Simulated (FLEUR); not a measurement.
# Collinear magnetic orders of FeAgO2 with FLEUR

Aim: find out whether FeAgO2 carries moments, and which collinear order costs least.

Main program and level: FLEUR MaX-R8.1; PBE with U = 4.5 eV on Fe d; all-electron FLAPW, Dirac cores, scalar-relativistic bands.

### 1. The structure

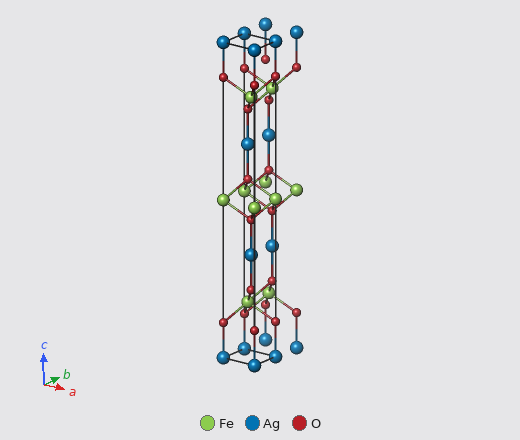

The cell as given, slightly off an axis (iron green, silver blue, oxygen red). 1×2×1 cells are drawn. This picture shows the conventional cell, with its axes. Some periodic images of atoms are drawn too.

As a file:

```cif
data_structure
_symmetry_space_group_name_H-M 'R-3m:H'
_symmetry_Int_Tables_number 166
_cell_length_a 3.0391
_cell_length_b 3.0391
_cell_length_c 18.5900
_cell_angle_alpha 90.000
_cell_angle_beta 90.000
_cell_angle_gamma 120.000
_cell_volume 148.70
loop_
_atom_site_label
_atom_site_type_symbol
_atom_site_symmetry_multiplicity
_atom_site_Wyckoff_symbol
_atom_site_fract_x
_atom_site_fract_y
_atom_site_fract_z
_atom_site_occupancy
Fe1 Fe 3 b 0.33333 0.66667 0.16667 1
Ag1 Ag 3 a 0.00000 0.00000 0.00000 1
O1 O 6 c 0.00000 0.00000 0.11120 1
```

### 2. Run 1 (ferro +)

The parallel start is the test of whether parallel moments hold. The U counters the self-interaction that shrinks the moments of a localised shell.

inpgen writes inp.xml from crystal.txt; cutoffs, mixing, functional, smearing and local orbitals are then set in the file. The k list default-1 (kpts.xml, not shown) is a Γ-centred 10×10×10 mesh; where the ranks do not divide the number of points, some are split in two of half the weight.

inp.xml reads:

```
<?xml version="1.0" encoding="UTF-8" standalone="no"?>
<fleurInput fleurInputVersion="0.39">
   <comment>
      FeAgO2
   </comment>
   <calculationSetup>
      <cutoffs Kmax="4.4" Gmax="13.2" GmaxXC="13.2" numbands="0"/>
      <scfLoop itmax="120" minDistance="0.0001" maxIterBroyd="15" imix="Anderson" alpha="0.05" precondParam="0.0" spinf="2.0" sdNocoIR="T"/>
      <coreElectrons ctail="T" frcor="F" kcrel="0" coretail_lmax="0"/>
      <xcFunctional name="pbe" relativisticCorrections="F"/>
      <magnetism jspins="2"/>
      <soc l_soc="F" theta="0.0" phi="0.0" spav="F"/>
      <expertModes spex="0" secvar="F"/>
      <geometryOptimization l_f="F" forcealpha="1.0" forcemix="BFGS" epsdisp="0.00001" epsforce="0.00001"/>
      <ldaU l_linMix="F" mixParam="0.05" spinf="1.0"/>
   </calculationSetup>
   <cell>
      <bzIntegration valenceElectrons="45.0" mode="hist" fermiSmearingEnergy="0.00183747">
         <kPointListSelection listName="default-1"/>
         <xi:include xmlns:xi="http://www.w3.org/2001/XInclude" href="kpts.xml"> </xi:include>
      </bzIntegration>
      <xi:include xmlns:xi="http://www.w3.org/2001/XInclude" href="sym.xml"> </xi:include>
      <bulkLattice scale="1.0">
         <bravaisMatrix>
            <row-1>    2.8715333326170325     1.6578805425142364    11.7100028855009892</row-1>
            <row-2>   -2.8715333326170325     1.6578805425142364    11.7100028855009892</row-2>
            <row-3>    0.0000000000000000    -3.3157610851985480    11.7100028854820923</row-3>
         </bravaisMatrix>
      </bulkLattice>
   </cell>
   <atomSpecies>
      <species name="Iron (Fe) 4.001" element="Fe" atomicNumber="26">
         <mtSphere radius="2.4" gridPoints="793" logIncrement="0.015"/>
         <atomicCutoffs lmax="10" lnonsphr="8"/>
         <electronConfig flipSpins="F">
            <coreConfig>(1s1/2) (2s1/2) (2p1/2) (2p3/2)</coreConfig>
            <valenceConfig>(3s1/2) (3p1/2) (3p3/2) (4s1/2) (3d3/2) (3d5/2)</valenceConfig>
            <stateOccupation state="(3d3/2)" spinUp="2.0" spinDown="0.4"/>
            <stateOccupation state="(3d5/2)" spinUp="3.0" spinDown="0.6"/>
         </electronConfig>
         <energyParameters s="4" p="4" d="3" f="4"/>
         <ldaU l="2" U="4.5" J="0.0" l_amf="F"/>
         <lo type="SCLO" l="0" n="3" eDeriv="0"/>
         <lo type="SCLO" l="1" n="3" eDeriv="0"/>
      </species>
      <species name="Silver (Ag)" element="Ag" atomicNumber="47">
         <mtSphere radius="2.45" gridPoints="811" logIncrement="0.016"/>
         <atomicCutoffs lmax="10" lnonsphr="8"/>
         <electronConfig flipSpins="F">
            <coreConfig>(1s1/2) (2s1/2) (2p1/2) (2p3/2) (3s1/2) (3p1/2) (3p3/2) (4s1/2) (3d3/2) (3d5/2)</coreConfig>
            <valenceConfig>(4p1/2) (4p3/2) (5s1/2) (4d3/2) (4d5/2)</valenceConfig>
            <stateOccupation state="(5s1/2)" spinUp="0.500000" spinDown="0.500000"/>
         </electronConfig>
         <energyParameters s="5" p="5" d="4" f="4"/>
         <lo type="SCLO" l="1" n="4" eDeriv="0"/>
      </species>
      <species name="Oxygen (O)" element="O" atomicNumber="8">
         <mtSphere radius="1.35" gridPoints="447" logIncrement="0.023"/>
         <atomicCutoffs lmax="6" lnonsphr="4"/>
         <electronConfig flipSpins="F">
            <coreConfig>(1s1/2)</coreConfig>
            <valenceConfig>(2s1/2) (2p1/2) (2p3/2)</valenceConfig>
            <stateOccupation state="(2p1/2)" spinUp="0.666667" spinDown="0.666667"/>
            <stateOccupation state="(2p3/2)" spinUp="1.333333" spinDown="1.333333"/>
         </electronConfig>
         <energyParameters s="2" p="2" d="3" f="4"/>
      </species>
   </atomSpecies>
   <atomGroups>
      <atomGroup species="Iron (Fe) 4.001">
         <relPos label="                   1">1.000/2.000 1.000/2.000 1.000/2.000</relPos>
         <force calculate="T" relaxXYZ="TTT"/>
      </atomGroup>
      <atomGroup species="Silver (Ag)">
         <relPos label="                   2">.0000000000 .0000000000 .0000000000</relPos>
         <force calculate="T" relaxXYZ="TTT"/>
      </atomGroup>
      <atomGroup species="Oxygen (O)">
         <relPos label="                   3">.1112000000 .1112000000 .1112000000</relPos>
         <relPos label="                   4">-.1112000000 -.1112000000 -.1112000000</relPos>
         <force calculate="T" relaxXYZ="TTT"/>
      </atomGroup>
   </atomGroups>
   <output dos="F" band="F" slice="F">
      <bandDOS minEnergy="-.5*Htr" maxEnergy="0.5*Htr" sigma="0.015" storeEVData="T"/>
      <plotting iplot="0" polar="F">
         <plot TwoD="T" vec1="  1.0  0.0  0.0" vec2="  0.0  1.0  0.0" vec3="  0.0  0.0  1.0" zero="  0.0  0.0  0.0" file="plot"/>
      </plotting>
      <moessbauerParams electricFieldGradient="F" isomerShift="F" coreHyperfine="F" valenceHyperfine="F"/>
   </output>
</fleurInput>
```

crystal.txt reads:

```
FeAgO2
&input film=F cartesian=F /
1.51954999999  0.87731260151  6.19666666670
-1.51954999999  0.87731260151  6.19666666670
0.00000000000  -1.75462520311  6.19666666669
1.8897261246
1.0 1.0 1.0

4
26 0.50000000000  0.50000000000  0.50000000000 : 4.001
47 0.00000000000  0.00000000000  0.00000000000
8 0.11120000000  0.11120000000  0.11120000000
8 0.88880000000  0.88880000000  0.88880000000

&kpt div1=10 div2=10 div3=10 gamma=T /
```

Command:

```console
$ OMP_NUM_THREADS=1 inpgen -f crystal.txt > inpgen.log  # inp.xml is then edited as shown
$ OMP_NUM_THREADS=1 mpirun -n 4 fleur_MPI > fleur.log
```

Log:

```text
Welcome to FLEUR        (www.flapw.de)
      MaX-Release 8.1          (www.max-centre.eu)

 ========== k-point set info ==========
 Selected k-point list: default-1
 k-point list type: mesh
 10 x 10 x 10
 Number of k points: 116

 ------------Calculation Setup---------------------------
 Number of MPI-tasks      :            4
 Number of PE/node        :            4
 Number of OMP-threads    :            1
 k-points in parallel     :            4
 pe's per k-point         :            1
 No of k-point loops      :           29
 Eigenvalue solver        :       lapack
 Number of basis functions:          514
 Approximate size of matrices (H+S) per k-point:         0.004 GB
 --------------------------------------------------------
 no density matrix found ... skipping LDA+U
 Reset of history
 Iteration:     1   Distance:      30.29761351 me/bohr^3
 Iteration:     2   Distance:      24.22130576 me/bohr^3
 Iteration:     3   Distance:      20.23333177 me/bohr^3
 Iteration:     4   Distance:      16.40893812 me/bohr^3
 Iteration:     5   Distance:      11.86797258 me/bohr^3
 Iteration:     6   Distance:      10.06521842 me/bohr^3
 Iteration:     7   Distance:       6.28609795 me/bohr^3
 Iteration:     8   Distance:       2.82361160 me/bohr^3
 Iteration:     9   Distance:       2.73248293 me/bohr^3
 Iteration:    10   Distance:       1.66228223 me/bohr^3
 Iteration:    11   Distance:       1.03133886 me/bohr^3
 Iteration:    12   Distance:       0.37658362 me/bohr^3
 Iteration:    13   Distance:       0.17871474 me/bohr^3
 Iteration:    14   Distance:       0.07724756 me/bohr^3
 Iteration:    15   Distance:       0.07713522 me/bohr^3
 Iteration:    16   Distance:       0.06184895 me/bohr^3
 Iteration:    17   Distance:       0.05598963 me/bohr^3
 Iteration:    18   Distance:       0.04096993 me/bohr^3
 Iteration:    19   Distance:       0.01987450 me/bohr^3
 Iteration:    20   Distance:       0.01451341 me/bohr^3
 Iteration:    21   Distance:       0.01070268 me/bohr^3
 Iteration:    22   Distance:       0.00281580 me/bohr^3
 Iteration:    23   Distance:       0.00101741 me/bohr^3
 Iteration:    24   Distance:       0.00087987 me/bohr^3
 Iteration:    25   Distance:       0.00024299 me/bohr^3
 Iteration:    26   Distance:       0.00006881 me/bohr^3

 ********************************************************************
 Run finished successfully
 Stop message:
   all done
 ********************************************************************

--- out.xml (last complete iteration) ---
<iteration numberForCurrentRun="   26" overallNumber="   26">
         [... left out ...]
         <bandgap value="1.0950563169" units="eV"/>
         <sumValenceSingleParticleEnergies value="-25.8842726024" units="Htr"/>
         <FermiEnergy value="0.2591358035" units="Htr"/>
         <valenceDensity>
            <mtCharges spin="1">
               <mtCharge atomType="1" total="9.5381180" s="1.1977964" p="3.2612002" d="4.9912868" f="0.0609672"/>
               <mtCharge atomType="2" total="7.8535161" s="0.1779519" p="3.1061829" d="4.5370312" f="0.0227281"/>
               <mtCharge atomType="3" total="2.2726565" s="0.6789370" p="1.5899656" d="0.0032471" f="0.0004277"/>
            </mtCharges>
            <mtCharges spin="2">
               <mtCharge atomType="1" total="5.2650940" s="1.1704309" p="3.2365788" d="0.7764277" f="0.0580864"/>
               <mtCharge atomType="2" total="7.7945798" s="0.1632188" p="3.0969525" d="4.5049670" f="0.0208305"/>
               <mtCharge atomType="3" total="2.0315791" s="0.6610945" p="1.3680579" d="0.0021741" f="0.0002120"/>
            </mtCharges>
            <spinDependentCharge spin="1" total="25.0000000" interstitial="3.0630529" mtSpheres="21.9369471"/>
            <spinDependentCharge spin="2" total="20.0000000" interstitial="2.8771680" mtSpheres="17.1228320"/>
            <totalCharge value="45.0000000000"/>
         </valenceDensity>
         [... left out ...]
         <allElectronCharges>
            <spinDependentCharge spin="1" total="47.0000000" interstitial="3.0635066" mtSpheres="43.9364934"/>
            <spinDependentCharge spin="2" total="42.0000000" interstitial="2.8776214" mtSpheres="39.1223786"/>
            <totalCharge value="88.9999999829"/>
         </allElectronCharges>
         <magneticMomentsInMTSpheres units="muBohr">
            <globalMagMoment atomType="1" vec="0.00000   0.00000   4.27302"/>
            <localMagMoment atomType="1" vec="0.00000   0.00000   4.27302"/>
            <globalMagMoment atomType="2" vec="0.00000   0.00000   0.05894"/>
            <localMagMoment atomType="2" vec="0.00000   0.00000   0.05894"/>
            <globalMagMoment atomType="3" vec="0.00000   0.00000   0.24108"/>
            <localMagMoment atomType="3" vec="0.00000   0.00000   0.24108"/>
         </magneticMomentsInMTSpheres>
         <moessbauerParams unitsHFF="kG" unitsIS="e/bohr^3" unitsEFG="Htr/bohr^2">
         </moessbauerParams>
         <totalEnergy value="    -6740.5099148458" units="Htr">
            <sumOfEigenvalues value="    -3995.5745394091">
               <coreElectrons value="-3969.6902668067"/>
               <valenceElectrons value="-25.8842726024"/>
            </sumOfEigenvalues>
            <densityCoulombPotentialIntegral value="-10709.9833147095"/>
            <densityEffectivePotentialIntegral value="-10999.6077061618"/>
            <chargeDenXCDenIntegral value="-222.5298929078"/>
            <FockExchangeEnergyValence value="0.0000000000"/>
            <FockExchangeEnergyCore value="0.0000000000"/>
            <atomTypeDependentContributions atomType="1">
               <electronNucleiInteractionDifferentMTs value="1518.6417286429"/>
               <MadelungTerm value="-9.6222132450"/>
            </atomTypeDependentContributions>
            <atomTypeDependentContributions atomType="2">
               <electronNucleiInteractionDifferentMTs value="6437.1080029948"/>
               <MadelungTerm value="-19.6543959884"/>
            </atomTypeDependentContributions>
            <atomTypeDependentContributions atomType="3">
               <electronNucleiInteractionDifferentMTs value="171.5308443885"/>
               <MadelungTerm value="-10.8919150213"/>
            </atomTypeDependentContributions>
            <dftUCorrection value="-0.4275689448"/>
            <tkbTimesEntropy value="0.0000000000"/>
            <freeEnergy value="-6740.5099148458"/>
            <extrapolationTo0K value="-6740.5099148458"/>
         </totalEnergy>
         <ldaUDensityMatrix>
            <densityMatrixFor spin="1" atomType="1" uIndex="1" l="2" U="4.50000000" J="0.00000000">
               (+0.99902,+0.00000) (+0.00000,+0.00000) (+0.00000,+0.00000) (+0.00000,+0.02389) (+0.00000,+0.00000)
               (+0.00000,+0.00000) (+1.00781,+0.00000) (+0.00000,+0.00000) (+0.00000,+0.00000) (+0.00000,-0.02389)
               (+0.00000,+0.00000) (+0.00000,+0.00000) (+0.97763,+0.00000) (+0.00000,+0.00000) (+0.00000,+0.00000)
               (+0.00000,-0.02389) (+0.00000,+0.00000) (+0.00000,+0.00000) (+1.00781,+0.00000) (+0.00000,+0.00000)
               (+0.00000,+0.00000) (+0.00000,+0.02389) (+0.00000,+0.00000) (+0.00000,+0.00000) (+0.99902,+0.00000)
            </densityMatrixFor>
            <densityMatrixFor spin="2" atomType="1" uIndex="1" l="2" U="4.50000000" J="0.00000000">
               (+0.15886,+0.00000) (+0.00000,+0.00000) (+0.00000,+0.00000) (+0.00000,+0.11143) (+0.00000,+0.00000)
               (+0.00000,+0.00000) (+0.20330,+0.00000) (+0.00000,+0.00000) (+0.00000,+0.00000) (+0.00000,-0.11143)
               (+0.00000,+0.00000) (+0.00000,+0.00000) (+0.05210,+0.00000) (+0.00000,+0.00000) (+0.00000,+0.00000)
               (+0.00000,-0.11143) (+0.00000,+0.00000) (+0.00000,+0.00000) (+0.20330,+0.00000) (+0.00000,+0.00000)
               (+0.00000,+0.00000) (+0.00000,+0.11143) (+0.00000,+0.00000) (+0.00000,+0.00000) (+0.15886,+0.00000)
            </densityMatrixFor>
         </ldaUDensityMatrix>
         <ldaUDensityMatrixConvergence>
            <distance spin="1" distance="0.000000"/>
            <distance spin="2" distance="0.000005"/>
         </ldaUDensityMatrixConvergence>
         <densityConvergence units="me/bohr^3">
            <chargeDensity spin="1" distance="0.0000173153"/>
            <chargeDensity spin="2" distance="0.0000618602"/>
            <overallChargeDensity distance="0.0000593110"/>
            <spinDensity distance="0.0000688128"/>
         </densityConvergence>
      </iteration>
```

The job ended after 3.5 min (4 MPI ranks of Arm Neoverse V2, shared host; peak memory 0.38 GiB; 14 min of CPU time).

Spin moment in the muffin-tin sphere by atom:

```tsv
atom	spin moment in the muffin-tin sphere (μB)
Fe1	4.27
Ag2	0.06
O3	0.24
O4	0.24
```

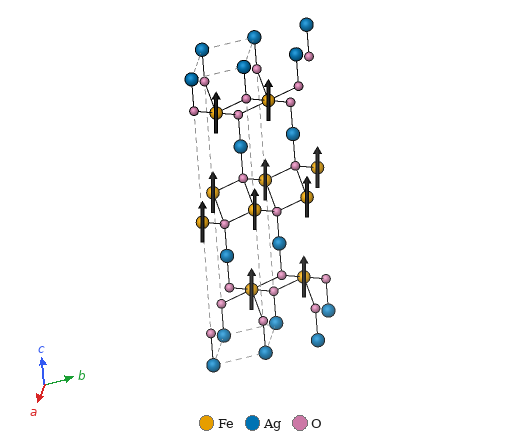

Spin moment in the muffin-tin sphere as arrows, the longest 4.27 μB. Up and down stand for the sign. Arrows give size and sign along the axis of quantisation, drawn up and down the page. 1×2×1 conventional cells are drawn. Some periodic images of atoms are drawn too.

This step gave:

* free energy: -183418.6188 eV
* program's band gap on this mesh (in a metal only a level spacing): 1.095 eV
* net moment: 5 μB
* final state: ferromagnetic

After 26 cycles the largest moment stands at 4.27 μB.

[end of part 1 of 3]

[Logs and program files are shortened in this print: banners, set-up blocks, solver, clock and traceback lines can be left out without a mark of their own.]

[Logs are printed without paths, hosts, clocks, repeated set-up lines and the standing remarks that a program may print on its own settings, such as how far it seeks lower states.]

[Hosts, paths, dates, database ids (printed as entryN), source tags and the programs' standing remarks are cut or masked in the printed files.]

[Where a cell is said to come from a database of computed structures, the database is the Materials Project.]
